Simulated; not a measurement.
# Single-point calculation of BH2F

The run: single-point calculation of BH2F. Method and program: RHF-CCSD(T), frozen core/def2-TZVPP.

The geometry comes from this level: PBE0-D4/def2-TZVP.

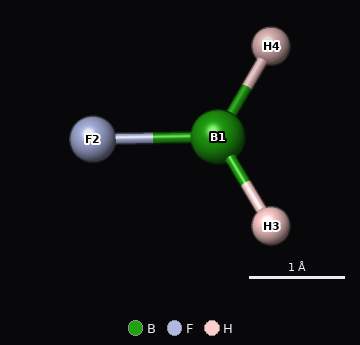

Figure 1. The structure (ball-and-stick view, seen at a tilt; atoms are numbered from 1 in the order of the input). Bond lengths as drawn: B–F 1.32 Å and B–H 1.20 Å.

**Results in brief**

| quantity | value |
| --- | --- |
| outcome | converged |
| total energy | −3422.0908 eV |
| mean-field energy | −3411.7571 eV |
| CCSD correlation | −10.0627 eV |
| (T) correction | −0.2710 eV |
| T1 diagnostic | 0.013 |
| SCF solution under orbital rotations | stable |
| hardware | 2 threads of Arm Neoverse V2, 23 GiB of memory available, shared host |
| wall time | 0.8 s (CPU time 1.4 s) |
| peak memory | 0.37 GiB |

**The input**
```yaml
crystal:
  periodic: [false, false, false]
  atoms:
    - {symbol: B, position_ang: [-0.482142, -1.028919, 0.308915]}
    - {symbol: F, position_ang: [0.731317, -1.440997, 0.006265]}
    - {symbol: H, position_ang: [-1.301531, -1.013786, -0.564362]}
    - {symbol: H, position_ang: [-0.693238, -0.694043, 1.439198]}
basis:
  gaussian: {orbitals: def2-TZVPP}
correlation: {method: ccsd_t}
```

Launched with:
```bash
dft run in.yaml --threads 2 --pin off --events-out ev --progress --plain --max-ram 4352MiB
```

**Log**
```
Functional definition: HF
  name "HF"
  cite "Fock, Z. Phys. 61, 126 (1930) doi:10.1007/BF01340294"
  parent pbe
  exchange = exact_x
  correlation = 0
552 factors; integrals over basis functions are off by at most 9.7e-4 eV
mean field evaluation 1: about -3410.6449 eV, gradient 2.3e1 eV
mean field evaluation 2: about -3410.6457 eV, gradient 2.3e1 eV
mean field evaluation 4: about -3411.7439 eV, gradient 1.9e0 eV
mean field evaluation 8: about -3411.7571 eV, gradient 1.6e-4 eV
mean field evaluation 16: about -3411.7569 eV, gradient 2.4e-1 eV
mean field -3411.75706801 eV, -125.3797596772 hartree, gradient 2.8e-6 eV, S^2 0.000000; 0 other end points of the search recorded, 0 dependent functions left out
2 core orbitals not correlated: weight in the atoms' cores, before any rotation towards them, 1.000 or more for the frozen orbitals, at most 0.000 for the correlated occupied ones
reference -3411.75706801 eV, -125.3797596772 hartree; 6, 6 occupied and 82, 82 virtual orbitals, 552 factors
second order -9.66438499 eV of doubles, -0.00000000 eV of singles
cycle   1  -9.78649922 eV  change   -1.2e-1 eV  update   6.8e-2
cycle   2  -10.01094229 eV  change   -2.2e-1 eV  update   2.0e-2
cycle   3  -10.07094950 eV  change   -6.0e-2 eV  update   1.1e-2
cycle   4  -10.06258701 eV  change    8.4e-3 eV  update   2.9e-3
cycle   5  -10.06235117 eV  change    2.4e-4 eV  update   1.3e-3
cycle   6  -10.06289626 eV  change   -5.5e-4 eV  update   3.1e-4
cycle   7  -10.06274864 eV  change    1.5e-4 eV  update   8.8e-5
cycle   8  -10.06273728 eV  change    1.1e-5 eV  update   2.0e-5
cycle   9  -10.06274469 eV  change   -7.4e-6 eV  update   6.9e-6
perturbative correction -0.27101701 eV, -0.0099596916 hartree
Total energy: -3422.09082971 eV, -125.7595184155 hartree
```
